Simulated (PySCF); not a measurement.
# wB97X/def2-SVP run of CrO3 (chromic anhydride)

What is the energy change on altering one bond length of CrO3 (chromic anhydride) at wB97X/def2-SVP? Input form: a Python script.

The calculation is run with PySCF 2.14.0.

1 further run of the same task is left out (set aside as unsound or not needed).

**1. The molecule**

CrO3 has 4 atoms, charge 0, and is taken as a singlet. SMILES: `[O]=[Cr](=[O])=[O]`. The shape is that of a PBE0-D4/def2-TZVP optimisation.

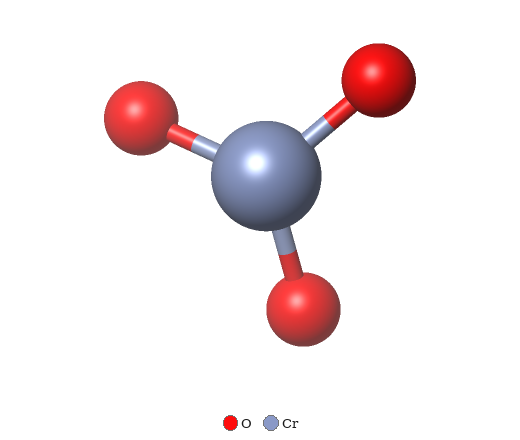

The structure, seen from a chosen angle (oxygen red, chromium light blue).

**2. The energy at wB97X/def2-SVP**

calc.py reads:

```python
# chromic anhydride
from pyscf import gto, dft

system = gto.Mole()
system.atom = [
    ('O', (-1.163680, -0.584640, 0.796540)),
    ('Cr', (0.035750, 0.194420, 0.166920)),
    ('O', (1.408990, -0.550380, 0.205610)),
    ('O', (-0.281060, 0.940610, -1.169070)),
]
system.max_memory = 1860
system.verbose = 4
system.basis = 'def2-svp'
system.build()

calc0 = dft.RKS(system, xc='wb97x')
calc0.conv_tol = 1e-10
calc0.grids.level = 5
calc0.kernel()
if not calc0.converged:
    calc0 = calc0.newton().run(calc0.mo_coeff, calc0.mo_occ)

etot = calc0.e_tot
print('E(%s) = %.9f' % ('WB97X', etot))
```

On the command line:

```
$ OMP_NUM_THREADS=1 python calc.py
```

Log:

```text
PySCF version 2.14.0

[INPUT] num. atoms = 4
[INPUT] num. electrons = 48
[INPUT] charge = 0
[INPUT] spin (= nelec alpha-beta = 2S) = 0
[INPUT] symmetry False subgroup None
[INPUT] Mole.unit = angstrom
[INPUT] Symbol           X                Y                Z      unit          X                Y                Z       unit  Magmom
[INPUT]  1 O     -1.163680000000  -0.584640000000   0.796540000000 AA   -2.199036496634  -1.104809481466   1.505242447261 Bohr   0.0
[INPUT]  2 Cr     0.035750000000   0.194420000000   0.166920000000 AA    0.067557708953   0.367400553138   0.315433084712 Bohr   0.0
[INPUT]  3 O      1.408990000000  -0.550380000000   0.205610000000 AA    2.662605212251  -1.040067464438   0.388546588472 Bohr   0.0
[INPUT]  4 O     -0.281060000000   0.940610000000  -1.169070000000 AA   -0.531126424570   1.777495290027  -2.209222120445 Bohr   0.0

nuclear repulsion = 233.538853055025
number of shells = 29
number of NR pGTOs = 145
number of NR cGTOs = 73
basis = def2-svp
ecp = {}

******** <class 'pyscf.dft.rks.RKS'> ********
method = RKS
initial guess = minao
damping factor = 0
level_shift factor = 0
DIIS = <class 'pyscf.scf.diis.CDIIS'>
diis_start_cycle = 1
diis_space = 8
diis_damp = 0
SCF conv_tol = 1e-10
SCF conv_tol_grad = None
SCF max_cycles = 50
direct_scf = True
direct_scf_tol = 1e-13
XC library pyscf.dft.libxc version 7.0.0
    S. Lehtola, C. Steigemann, M. J.T. Oliveira, and M. A.L. Marques.,  SoftwareX 7, 1–5 (2018)
XC functionals = wb97x
radial grids:
    Treutler-Ahlrichs [JCP 102, 346 (1995); DOI:10.1063/1.469408] (M4) radial grids

becke partition: Becke, JCP 88, 2547 (1988); DOI:10.1063/1.454033
pruning grids: <function nwchem_prune>
grids dens level: 5
symmetrized grids: False
atomic radii adjust function: <function treutler_atomic_radii_adjust>
small_rho_cutoff = 0
Set gradient conv threshold to 1e-05
Initial guess from minao.
tot grids = 174216
init E= -1269.3910249123
  HOMO = -0.488138285438926  LUMO = -0.306925971555259  gap/eV = 4.93104
cycle= 1 E= -1269.09474591867  delta_E= 0.296  |g|= 1.83  |ddm|= 3.06
  HOMO = -0.302921650294818  LUMO = -0.292747980345434  gap/eV = 0.27684
cycle= 2 E= -1259.9449420163  delta_E= 9.15  |g|= 6.77  |ddm|= 4.21
  HOMO = -0.345697285915147  LUMO = -0.116275021804021  gap/eV = 6.24290
cycle= 3 E= -1269.65768314137  delta_E= -9.71  |g|= 0.457  |ddm|= 3.81
  HOMO = -0.44491813921738  LUMO = -0.15253989695797  gap/eV = 7.95602
cycle= 4 E= -1269.69865120826  delta_E= -0.041  |g|= 0.116  |ddm|= 0.361
  HOMO = -0.427892116468384  LUMO = -0.10515981347945  gap/eV = 8.78199
cycle= 5 E= -1269.70183502877  delta_E= -0.00318  |g|= 0.0339  |ddm|= 0.11
  HOMO = -0.42957617929053  LUMO = -0.106444724672839  gap/eV = 8.79285
cycle= 6 E= -1269.70205254718  delta_E= -0.000218  |g|= 0.0368  |ddm|= 0.0381
  HOMO = -0.429920371542218  LUMO = -0.106578090743638  gap/eV = 8.79859
cycle= 7 E= -1269.70225365078  delta_E= -0.000201  |g|= 0.0224  |ddm|= 0.0227
  HOMO = -0.429979781416363  LUMO = -0.106139077763992  gap/eV = 8.81215
cycle= 8 E= -1269.70233056167  delta_E= -7.69e-05  |g|= 0.0109  |ddm|= 0.0123
  HOMO = -0.430008389069158  LUMO = -0.105885387352473  gap/eV = 8.81984
cycle= 9 E= -1269.70235167818  delta_E= -2.11e-05  |g|= 0.00401  |ddm|= 0.0068
  HOMO = -0.430032608217421  LUMO = -0.105745348130991  gap/eV = 8.82431
cycle= 10 E= -1269.70235620385  delta_E= -4.53e-06  |g|= 0.000484  |ddm|= 0.00475
  HOMO = -0.430042263865661  LUMO = -0.105763135281706  gap/eV = 8.82408
cycle= 11 E= -1269.70235659751  delta_E= -3.94e-07  |g|= 0.000247  |ddm|= 0.00174
  HOMO = -0.430049819296989  LUMO = -0.105796722377515  gap/eV = 8.82338
cycle= 12 E= -1269.70235670657  delta_E= -1.09e-07  |g|= 6.97e-05  |ddm|= 0.00121
  HOMO = -0.430048930880972  LUMO = -0.105803370803023  gap/eV = 8.82317
cycle= 13 E= -1269.70235671417  delta_E= -7.6e-09  |g|= 6.63e-05  |ddm|= 0.000312
  HOMO = -0.43004862890986  LUMO = -0.10580334514174  gap/eV = 8.82316
cycle= 14 E= -1269.70235671535  delta_E= -1.17e-09  |g|= 2.58e-05  |ddm|= 6.61e-05
  HOMO = -0.430048236718075  LUMO = -0.10580457261267  gap/eV = 8.82312
cycle= 15 E= -1269.70235671628  delta_E= -9.3e-10  |g|= 1.04e-05  |ddm|= 8.29e-05
  HOMO = -0.430046964581522  LUMO = -0.105804527935205  gap/eV = 8.82309
cycle= 16 E= -1269.70235671653  delta_E= -2.5e-10  |g|= 3.89e-06  |ddm|= 5.72e-05
  HOMO = -0.430047208850878  LUMO = -0.105805013951161  gap/eV = 8.82308
cycle= 17 E= -1269.70235671654  delta_E= -1.39e-11  |g|= 3.45e-06  |ddm|= 1.59e-05
  HOMO = -0.430047188625426  LUMO = -0.105804688297588  gap/eV = 8.82309
Extra cycle  E= -1269.70235671653  delta_E= 1.32e-11  |g|= 8.26e-06  |ddm|= 6.59e-06
converged SCF energy = -1269.70235671653
E(WB97X) = -1269.702356717
```

It took 31 s on 1 thread of Arm Neoverse V2, shared host; peak memory 0.37 GiB.

**3. The distorted shape, same level**

job.py reads:

```python
from pyscf import gto, dft

system = gto.Mole()
system.atom = 'O -1.343603 -0.701504 0.890987; Cr 0.035750 0.194420 0.166920; O 1.408990 -0.550380 0.205610; O -0.281060 0.940610 -1.169070'
system.basis = 'def2-svp'
system.max_memory = 1860
system.verbose = 3
system.build()

mf = dft.RKS(system, xc='wb97x')
mf.conv_tol = 1e-10
mf.grids.level = 5
mf.kernel()
if not mf.converged:
    mf = mf.newton().run(mf.mo_coeff, mf.mo_occ)

e_final = mf.e_tot
print('E(%s) = %.9f' % ('WB97X', e_final))
```

On the command line:

```
$ OMP_NUM_THREADS=1 python job.py
```

Log:

```text
converged SCF energy = -1269.65885229926
E(WB97X) = -1269.658852299
```

Run time: 24 s. Hardware: 1 thread of Arm Neoverse V2, shared host; peak memory 0.37 GiB.

**4. Outcome**

At wB97X/def2-SVP:

```
                                                          quantity           value
                                         first shape: total energy  -1269.70236 Eh
                                        first shape: dipole moment          2.83 D
                                          first shape: HOMO energy       -11.70 eV
                                          first shape: LUMO energy        -2.88 eV
                                        first shape: HOMO–LUMO gap         8.82 eV
                                     distorted shape: total energy  -1269.65885 Eh
                                    distorted shape: dipole moment          3.09 D
                                      distorted shape: HOMO energy       -11.32 eV
                                      distorted shape: LUMO energy        -3.21 eV
                                    distorted shape: HOMO–LUMO gap         8.11 eV
energy change with the O1–Cr2 bond stretched from 1.563 to 1.797 Å        1.184 eV
```

What this shows: With the O1–Cr2 bond stretched from 1.563 to 1.797 Å the energy rises by 1.18 eV (27 kcal/mol). The first shape isn't relaxed at this level, so the change isn't measured from a minimum. Mulliken charges (distorted shape) run from -0.37 on O1 to +1.04 on Cr2.
